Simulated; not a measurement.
# V (Im-3m) as a conductor: channels at the Fermi level

Is V (Im-3m) a good ballistic conductor?

Calculated with an electronic-structure code; plane-wave DFT, PBE, PAW files; ballistic transport by layer matching (Landauer), zero bias.

## 1. The structure

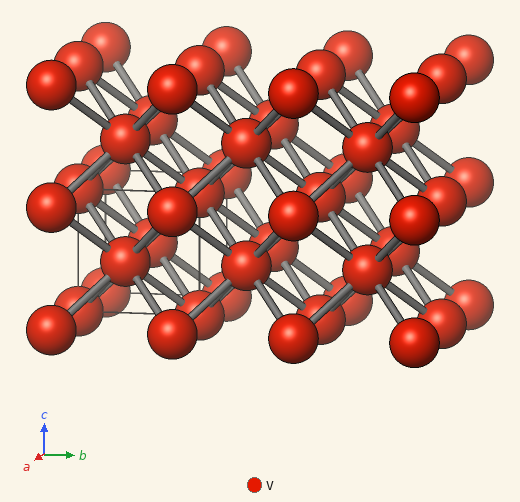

The starting structure, seen slightly off an axis (vanadium red). 2×3×2 cells are drawn. This picture shows the conventional cell, with its axes. Some periodic images of atoms are drawn too.

Coordinates:

```cif
data_structure
_symmetry_space_group_name_H-M 'P 1'
_symmetry_Int_Tables_number 1
_cell_length_a 2.6206
_cell_length_b 2.6206
_cell_length_c 2.6206
_cell_angle_alpha 109.471
_cell_angle_beta 109.471
_cell_angle_gamma 109.471
_cell_volume 13.85
loop_
_atom_site_label
_atom_site_type_symbol
_atom_site_fract_x
_atom_site_fract_y
_atom_site_fract_z
_atom_site_occupancy
V1 V 0.00000 0.00000 0.00000 1
```

## 2. The bulk crystal

A single point of the primitive cell comes first: the pressure and the density of states show where the cell and the Fermi level stand, and the states by energy give velocity sums over the whole Fermi surface.

Contents of input.yaml:

```yaml
crystal:
  lattice:
    - [-1.513, 1.513, 1.513]
    - [1.513, -1.513, 1.513]
    - [1.513, 1.513, -1.513]
  atoms:
    - { symbol: V, position: [0.0, 0.0, 0.0] }
hamiltonian:
  xc: pbe
scf:
  occupations: { method: fermi_dirac, width: 0.1 }
kpoints:
  mp_grid: { grid: [19, 19, 19] }
output:
  states_by_energy: { minimum_broadening: 0.025 }
  dos: { projected: false, e_range: [-8, 6], de: 0.05 }
  forces: true
  stress: true
  write_potential: true
  write_density: true
  volumetric_format: npy
  elf: true
```

The run is started by

```console
> dft run input.yaml --threads 4 --pin off --max-ram 14336MiB --backend cpu --events-out ev --progress --plain --runs-dir out
```

Numbers of over 12 decimals in the logs are rounded to 6 here.

The log of the run:

```text
Engine: dft, aarch64-unknown-linux-gnu
Pseudopotentials: kind: paw
Pseudopotential: V, paw, valence charge 13, recommended cutoff 420 eV (normal), V.paw
Functional definition: PBE
  parameter kappa = 0.804
  parameter beta = 0.066725
  exchange = pbe_x(kappa = kappa, mu = beta*pi^2/3)
  correlation = pbe_c(beta = beta)
Crystal: 1 atoms, lattice volume = 13.854 Å³
Basis set: ecut = 420 eV, 249 PW (Γ), exchange–correlation on 36×36×36 points (8 copies of the dense FFT grid, shifted against one another)
Bands: 11, of which v1, the nominal top of the filled ones, is band 7 counted from 1 (6 counted from 0)
Symmetry: 48 space group operations
Space group: Im-3m (ITA 229), of the structure as read, at distance tolerance 2.4e-5 Å
k-points: 220 of 6859
Non-local potential: V, projectors of the file, l = 0: 3, l = 1: 2, l = 2: 3, l = 3: 1
PAW form: soft (Blöchl's): semilocal exchange-correlation on the pseudo side does not see the compensation charge
PAW one-centre angular grid: V, 590 points (default); XC on 64 Gauss nodes
Initial density: superposition of atomic densities (neutral atoms: chi_scale 0, normalization atom), corrected by the library's trained network
Initial wavefunctions: pseudopotential atomic-orbital guess
Functional: x = pbe(κ = 0.804, μ = 0.219515), c = pbe(β = 0.066725)
SCF iter   1: F=—  HF=-2912.434422 eV  |F-HF|=—  |Δ(HF+E_count)|=         —  Δρ=3.83e-3  dr2=5.72e-4  ethr=1.77e-3  ⟨swp⟩=4.0  Hψ=12173  notcnv=0
preconditioner: auto → none  [metal: Δε(μ)=0.003 eV  Ē_g=6.560 eV  σ=0.100 eV  W_gap=0.01  n_scr=0 (ndim 8)  ℏωp=22.3 eV  f_vac=0.000  D(μ)=1.79/eV (n_scr^D=18)]
SCF iter   2: F=—  HF=-2912.434403 eV  |F-HF|=—  |Δ(HF+E_count)|=   1.84e-5  Δρ=1.93e-3  dr2=1.46e-4  ethr=4.40e-6  ⟨swp⟩=1.0  Hψ=4182  notcnv=0
SCF iter   3: F=—  HF=-2912.434456 eV  |F-HF|=—  |Δ(HF+E_count)|=   5.22e-5  Δρ=1.29e-4  dr2=2.06e-6  ethr=1.12e-6  ⟨swp⟩=1.0  Hψ=2416  notcnv=0
SCF iter   4: F=—  HF=-2912.434449 eV  |F-HF|=—  |Δ(HF+E_count)|=   6.38e-6  Δρ=8.59e-5  dr2=7.51e-7  ethr=1.58e-8  ⟨swp⟩=2.2  Hψ=3652  notcnv=0
iter 5 did not close the SCF: its close was put off for the readings that it lacked (scf_convergence_deferred on its scf_iter line)
SCF iter   5: F=-2912.434449 eV  HF=-2912.434449 eV  |F-HF|=6.57e-8  |Δ(HF+E_count)|=   2.49e-7  Δρ=2.36e-5  dr2=5.90e-8  ethr=5.78e-9  ⟨swp⟩=2.7  Hψ=3477  notcnv=0
SCF iter   6: F=-2912.434449 eV  HF=-2912.434449 eV  |F-HF|=1.97e-9  |Δ(HF+E_count)|=   2.13e-8  Δρ=3.96e-6  dr2=1.69e-9  ethr=4.54e-10  ⟨swp⟩=4.0  Hψ=11026  notcnv=0
SCF 1 converged in 6 iterations: F = -2912.434449 eV  dr2 = 1.69e-9
  greatest PAW one-centre occupation: 1.000 electrons in one spin orbital (limit 2), on the V atom at site 0 (counted from 0), in its partial waves of l = 0
NSCF: frozen V_eff on 8 k-points
SCF converged after 6 iterations
Free energy (F): -2912.434449 eV
Harris-Foulkes:  -2912.434449 eV  (|F-HF|=1.97e-9)
Internal energy: -2912.375987 eV  (E = F + TS)
E sigma→0 (E₀):  -2912.405218 eV
Entropy (-TS):   -0.058462 eV (-58.462 meV/atom)
Fermi energy:    16.017193 eV
--- Per-component energies (eV) ---
  E_band       = -151.460479
  E_kinetic    = 335.655190
  E_local      = -913.494758  (includes V_loc(G=0)·N_el)
  E_nonlocal   = -45.706997
  E_hartree    = 417.331825
  E_xc         = -130.257892
  E_vxc        = -165.114136  (∫ρ·V_xc dr)
  E_paw        = -1112.549267  (= ΣΔE_a)
  E_vpaw       = -197.465383  (= ΣTr[D̂ρ^β])
  E_aug_tail   = 0.000255  (compensation charges beyond the density's cutoff)
  E_ewald      = -1463.354343
  E_smearing   = -0.058462  (= −TS)
  E_closure    = -0.000000  (closes the sum)
  Σ components = -2912.434449   (vs F -2912.434449, Δ=0.00e0)
--- Forces (eV/Å), atoms counted from 1 ---
  atom   1  V     -0.00000000     0.00000000     0.00000000
  max |Σ_I F_I| component: 7.60e-32 eV/Å
--- Stress (GPa, compression-positive) ---
       -4.684753       0.000000      -0.000000
        0.000000      -4.684753      -0.000000
       -0.000000       0.000000      -4.684753
  P = ⅓ Tr σ = -4.6848 GPa (-46.848 kbar)
--- Band table (eV; the first three rows and the last of 220) ---
  k-point 0: bands = [... 3 lower, -21.0669, 9.4658, 16.4074, 16.4074, 16.4074, 18.3528, 18.3528, 36.3088]
  k-point 1: bands = [... 3 lower, -21.0671, 9.5751, 16.3614, 16.3983, 16.4846, 18.2992, 18.3558, 36.0801]
  k-point 2: bands = [... 3 lower, -21.0675, 9.8953, 16.2305, 16.3574, 16.7121, 18.1711, 18.3664, 35.4148]
  k-point 219: bands = [... 3 lower, -21.6293, 13.1579, 13.1590, 19.5137, 19.5137, 19.5754, 25.6910, 26.0847]
```

Wall time 38 s (4 threads of Arm Neoverse V1, shared host); peak memory 0.92 GiB; 2.3 min of CPU time.

This run has no spin polarisation, although V can carry a moment.

Numbers from this step:

```
free energy             : -2912.4344 eV
energy at zero smearing : -2912.4052 eV
Fermi energy            : 16.02 eV
pressure                : -4.685 GPa
```

The density of states has structure finer than the step of the table below, so its rows give means over 0.5 eV, whole bins alone (the curve runs from -8 to 2.6 eV). Peaks (eV: height): -2.15: 1.85, -1.10: 2.84, -0.20: 2.76.

Cut short of the highest computed levels, where the bands run out. Table of density of states by energy, zero at the Fermi level; means over each step:

| energy (eV) | density of states (states/eV a cell) |
| --- | --- |
| -7.0 | 0 |
| -6.5 | 0.0133 |
| -6.0 | 0.0550 |
| -5.5 | 0.0841 |
| -5.0 | 0.113 |
| -4.5 | 0.149 |
| -4.0 | 0.199 |
| -3.5 | 0.297 |
| -3.0 | 0.728 |
| -2.5 | 1.18 |
| -2.0 | 1.24 |
| -1.5 | 0.649 |
| -1.0 | 2.25 |
| -0.5 | 1.95 |
| 0.0 | 1.96 |
| 0.5 | 0.699 |
| 1.0 | 0.540 |
| 1.5 | 1.11 |
| 2.0 | 2.08 |

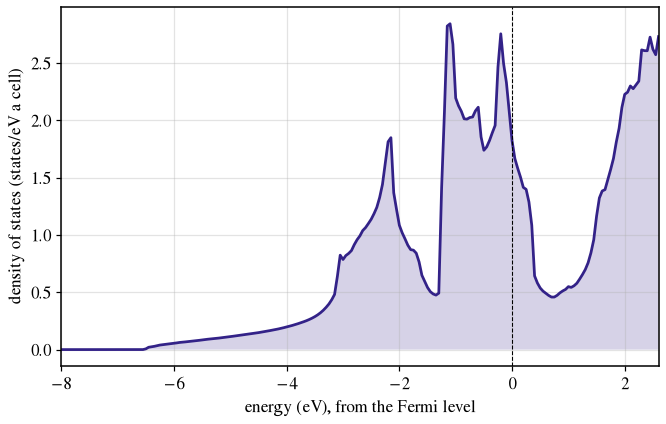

Density of states against energy.

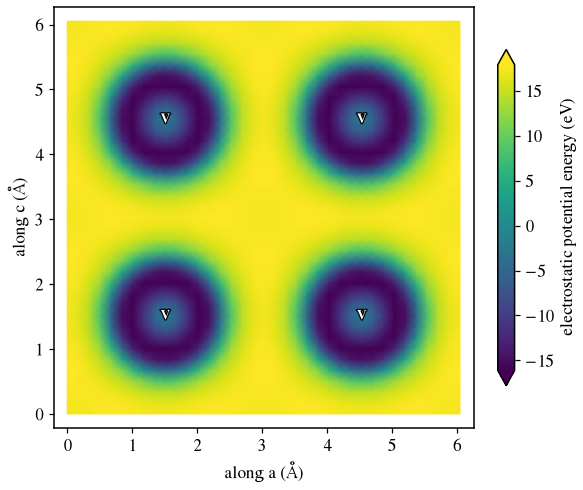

Electrostatic potential energy in the ac plane of the conventional cell at fractional y = 0.000, with atoms of V within 0.2 Å of it. With pseudopotentials it is smooth inside the atoms' cores, unlike the true potential. The map starts off the cell's origin, so that atoms lie inside it.

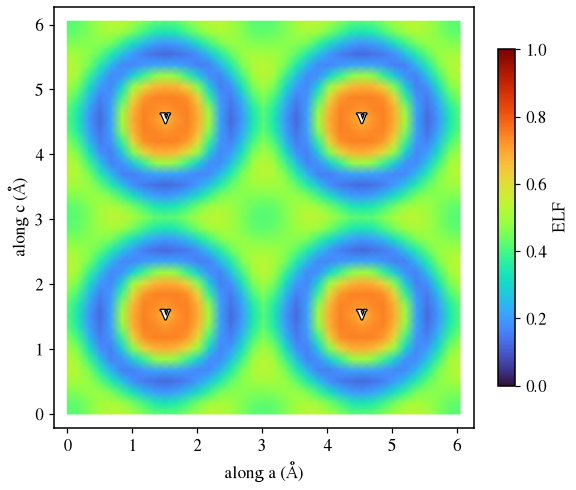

ELF in the ac plane of the conventional cell at fractional y = 0.000, with atoms of V within 0.2 Å of it. It is the smooth field of the valence electrons, not physical close to the nuclei. The map starts off the cell's origin, so that atoms lie inside it.

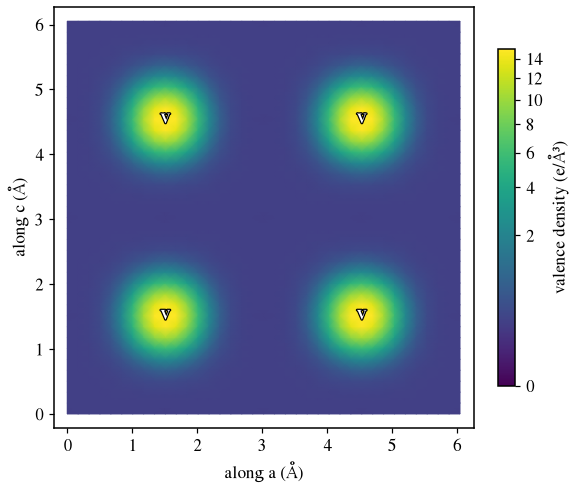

Valence density in the ac plane of the conventional cell at fractional y = 0.000, with atoms of V within 0.2 Å of it. It is the smooth field of the valence electrons, not physical close to the nuclei. The map starts off the cell's origin, so that atoms lie inside it. The colour scale is stretched toward low values.

The pressure of -4.7 GPa shows that this functional would shrink the cell, by an amount that the stiffness sets; the lattice is kept as given.

## 3. Current along the normal of (100)

System of this step: V. Symmetry: Im-3m, No. 229, cubic system. Conventional cell: a = 3.026 Å, b = 3.026 Å, c = 3.026 Å, α = 90.00°, β = 90.00°, γ = 90.00°. Nearest to V lie 8 V at 2.62 Å. built on the (1 0 0) plane.

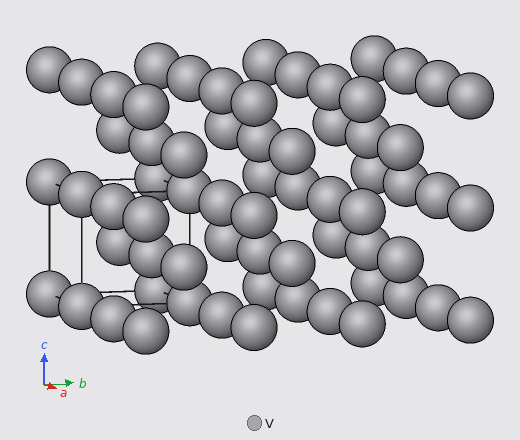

The cell of this step (vanadium grey). 3×3×2 cells are drawn. Some periodic images of atoms are drawn too.

Contents of input.yaml:

```yaml
crystal:
  lattice:
    - [3.026, 0.0, 0.0]
    - [0.0, 3.026, 0.0]
    - [0.0, 0.0, 3.026]
  atoms:
    - { symbol: V, position: [0.0, 0.0, 0.0] }
    - { symbol: V, position: [0.5, 0.5, 0.5] }
hamiltonian:
  xc: pbe
scf:
  occupations: { method: fermi_dirac, width: 0.1 }
kpoints:
  mp_grid: { grid: [13, 13, 13] }
output:
  transmission:
    leads: [[0, 0]]
    kmesh: [28, 28]
    e_range: [-0.27, 0.27]
    de: 0.036
```

The log of the run:

```text
[...]
Crystal: 2 atoms, lattice volume = 27.708 Å³
Basis set: ecut = 420 eV, 515 PW (Γ)
Bands: 17, of which v1, the nominal top of the filled ones, is band 13 counted from 1 (12 counted from 0)
Symmetry: 96 space group operations
[...]
k-points: 84 of 2197
[...]
SCF iter   1: F=—  HF=-5824.867935 eV  |F-HF|=—  |Δ(HF+E_count)|=         —  Δρ=3.87e-3  dr2=1.17e-3  ethr=1.77e-3  ⟨swp⟩=3.6  Hψ=5147  notcnv=0
[...]
SCF iter   6: F=-5824.868357 eV  HF=-5824.868357 eV  |F-HF|=1.82e-10  |Δ(HF+E_count)|=  7.52e-10  Δρ=1.28e-6  dr2=2.87e-10  ethr=1.25e-11  ⟨swp⟩=1.0  Hψ=3196  notcnv=0
SCF 1 converged in 6 iterations: F = -5824.868357 eV  dr2 = 2.87e-10
[...]
transmission: 48 of 480 steps passed
transmission: 96 of 480 steps passed
[...]
transmission: 480 of 480 steps passed
SCF converged after 6 iterations
Free energy (F): -5824.868357 eV
[...]
Internal energy: -5824.750448 eV  (E = F + TS)
E sigma→0 (E₀):  -5824.809403 eV
Entropy (-TS):   -0.117909 eV (-58.955 meV/atom)
Fermi energy:    16.018012 eV
[...]
--- Band table (eV; the first three rows and the last of 84) ---
  k-point 0: bands = [... 9 lower, 13.1284, 13.1284, 16.4072, 16.4072, 16.4072, 18.3525, 18.3525, 19.5996]
  k-point 1: bands = [... 9 lower, 13.1911, 13.1928, 16.3993, 16.3993, 16.4486, 18.2612, 18.3869, 19.4205]
  k-point 2: bands = [... 9 lower, 13.3664, 13.3776, 16.3832, 16.3832, 16.5711, 17.9953, 18.4849, 18.9725]
  k-point 83: bands = [... 9 lower, 14.8266, 14.8266, 15.0017, 15.0017, 15.0324, 18.7454, 18.7454, 18.7458]
--- Transmission ---
  basis      : 81 plane waves across, 4 finite elements along
  points     : 120, standing for a mesh of 28 x 28
  filling    : by the input's occupations and mesh, since the crystals that have channels conduct as metals do. If one of these is a semiconductor, that mesh has misplaced its level
  energies   : 16 from -0.270000 to 0.270000 eV about the Fermi level, 0.036000 eV apart; the leads are filled to 0.000000 eV, and channels, transmission and decay are at 0.018000 eV
  crystal 0  : V2, at the sites [0, 0], period 3.0260 Å: whole cells are its period
    offset         : up to 0.0000 Å between an atom of the period and one for which it stands
    filled         : 20.3 meV over the level at which it is neutral
    channels       : 2.381378e0 a spin
    conductance    : 2.0964e15 S/m² at 300 K; may be off by some 0.0 % by where its bands' edges are placed, 2.5 % from the k-mesh, 2.4 % from the distance to neutral
    slowest decay  : 0.0408 /Å at (0.4643, 0.2500)
```

Run time: 47 s. Hardware: 4 threads; peak memory 0.33 GiB.

Numbers from this step:

- free energy: -5824.8684 eV
- energy at zero smearing: -5824.8094 eV
- cell area: 9.157 Å²
- ballistic conductance of the lead: 2.10e15 S/m²
- estimated errors of the lead's conductance: 0, 2.5, 2.4 % (band edges, k-mesh, distance from neutral)
- lead conductance per cell: 2.478 G₀

Per spin. The open channels, zone mean, lead by energy, zero at the Fermi level:

| energy (eV) | open channels, zone mean, lead |
| --- | --- |
| -0.270 | 2.80 |
| -0.234 | 2.90 |
| -0.198 | 2.83 |
| -0.162 | 2.85 |
| -0.126 | 2.79 |
| -0.090 | 2.72 |
| -0.054 | 2.67 |
| -0.018 | 2.52 |
| 0.018 | 2.38 |
| 0.054 | 2.34 |
| 0.090 | 2.25 |
| 0.126 | 2.20 |
| 0.162 | 2.10 |
| 0.198 | 1.97 |
| 0.234 | 1.90 |
| 0.270 | 1.79 |

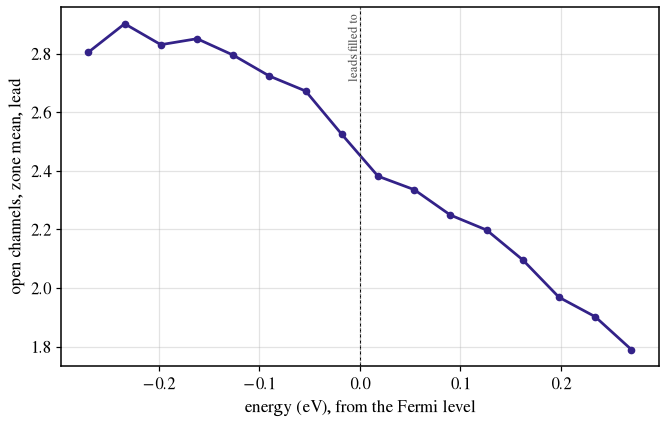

Open channels, zone mean, lead, plotted against energy.

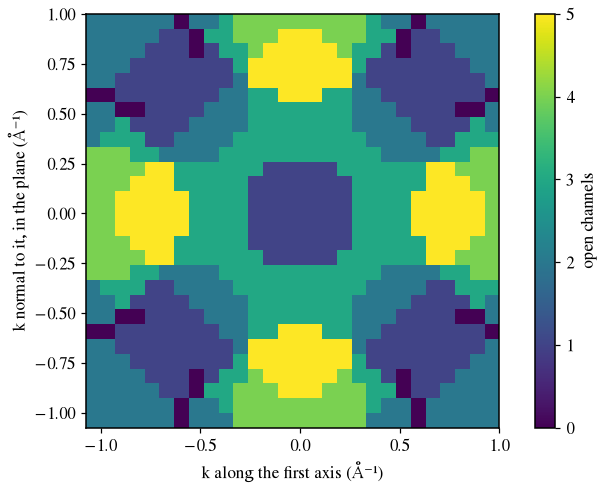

Open channels over k1 and k2. At -0.0180 eV from the Fermi level (the log's summary may quote the solved energy on the other side of it).

K parallel (0, 0); listed up to 1.5 Å⁻¹. Im kz of the slowest decaying states against energy, zero at the Fermi level:

| energy (eV) | decay 1 (Å⁻¹) | decay 2 (Å⁻¹) | decay 3 (Å⁻¹) | decay 4 (Å⁻¹) |
| --- | --- | --- | --- | --- |
| -0.270 | 0.461 | 0.621 | 0.656 | 1.09 |
| -0.234 | 0.463 | 0.604 | 0.643 | 1.08 |
| -0.198 | 0.465 | 0.587 | 0.630 | 1.08 |
| -0.162 | 0.467 | 0.570 | 0.616 | 1.07 |
| -0.126 | 0.469 | 0.552 | 0.601 | 1.06 |
| -0.090 | 0.471 | 0.533 | 0.585 | 1.06 |
| -0.054 | 0.473 | 0.513 | 0.568 | 1.05 |
| -0.018 | 0.474 | 0.492 | 0.550 | 1.05 |
| 0.018 | 0.471 | 0.476 | 0.531 | 1.04 |
| 0.054 | 0.448 | 0.478 | 0.511 | 1.03 |
| 0.090 | 0.424 | 0.479 | 0.489 | 1.03 |
| 0.126 | 0.398 | 0.465 | 0.481 | 1.02 |
| 0.162 | 0.370 | 0.437 | 0.482 | 1.01 |
| 0.198 | 0.340 | 0.406 | 0.484 | 1.01 |
| 0.234 | 0.307 | 0.370 | 0.485 | 1.00 |
| 0.270 | 0.269 | 0.325 | 0.487 | 0.995 |

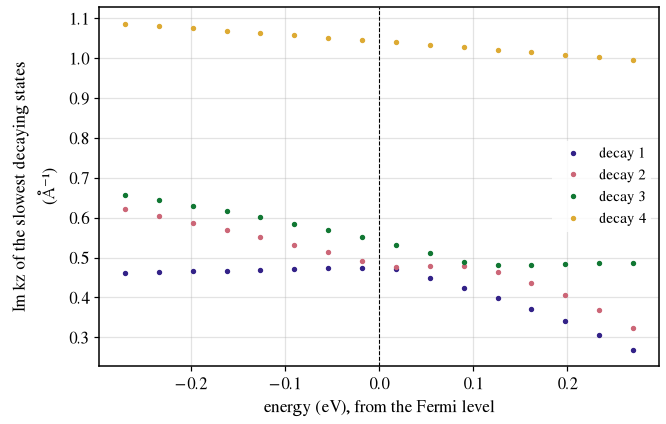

Im kz of the slowest decaying states, plotted against energy.

The program's largest error estimate for it is 2.5 %, from the k-mesh.

By hand: G/A = G0 N/A = 7.748×10⁻⁵ S × 2.478 / 9.157×10⁻²⁰ m² = 2.10×10¹⁵ S/m², with N the thermal mean of the channels per spin.

(Continued in part 2 of 3.)

[Logs are printed without paths, hosts, clocks, repeated set-up lines and the standing remarks that a program may print on its own settings, such as how far it seeks lower states.]

[Hosts, paths, dates, database ids (printed as entryN), source tags and the programs' standing remarks are cut or masked in the printed files.]
